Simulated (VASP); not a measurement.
# The band structure of Hf₂InC, by element

Hf₂InC, hexagonal, space group P6₃/mmc (No. 194), with a = 3.219 Å and c = 14.368 Å. Computed with PBEsol in VASP (10 × 10 × 2 k-points). The size of the dots shows how much of each state lies on each element, as shares of the weight projected on atoms.

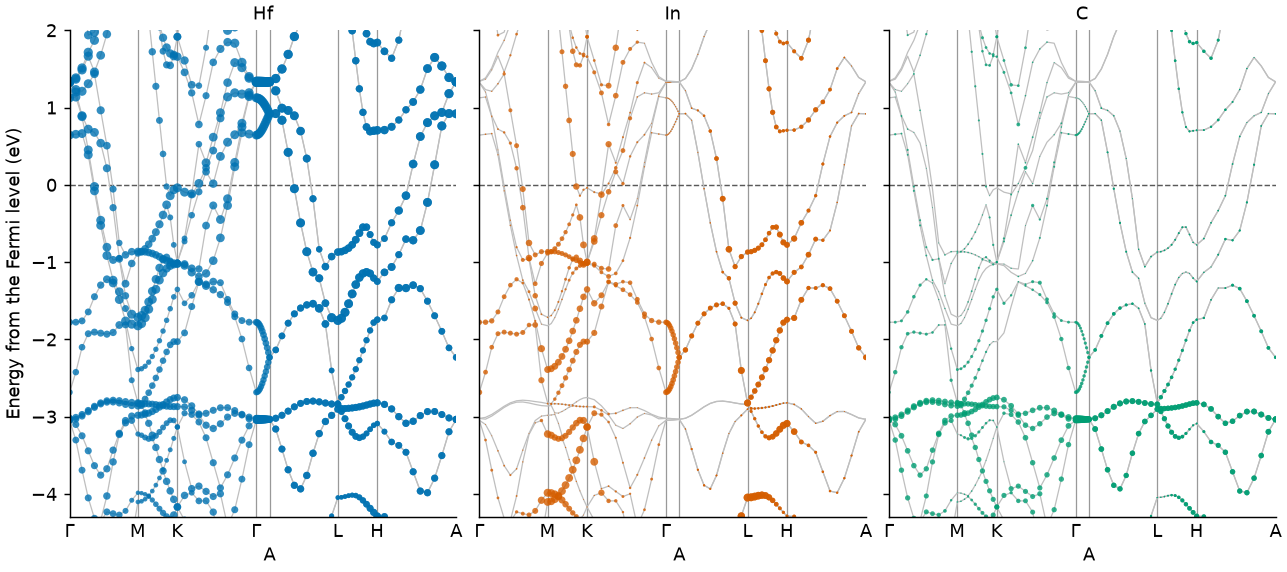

Within 0.3 eV of the Fermi level the states on these lines have 83 % of their weight on Hf, 14 % on In and 4 % on C. No spin–orbit coupling is included, which for Hf and In changes the bands noticeably. The run says nothing on whether this crystal structure is the stable one.

Measured cost: 2 min on 8 MPI ranks of AMD EPYC 7R43 (Zen 3), shared host (VASP, SCF and bands, PBEsol, Hf2InC, 8 atoms, k-mesh 10×10×2, cutoff 520 eV).
